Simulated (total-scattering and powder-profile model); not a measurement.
# G(r) of SiS₂ with X-rays and with neutrons

SiS₂ in the orthorhombic space group Ibam, with a = 5.564 Å, b = 9.545 Å and c = 5.552 Å. Both functions were computed from this structure, cut at Q = 30 Å⁻¹.

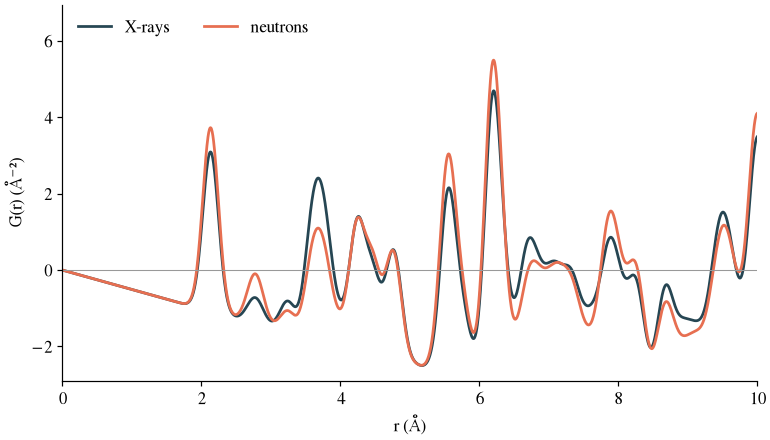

Every pair of atoms contributes at the same distance to both curves, but not with the same weight, since it counts by the product of what both atoms scatter. Si–Si pairs, nearest at 2.78 Å, have a weight of 0.83 with X-rays and 1.60 with neutrons (1 would be a pair of average scatterers). X-rays weigh atoms by their electrons (S 16 and Si 14), neutrons by nuclear scattering lengths (S 2.8 fm and Si 4.1 fm).
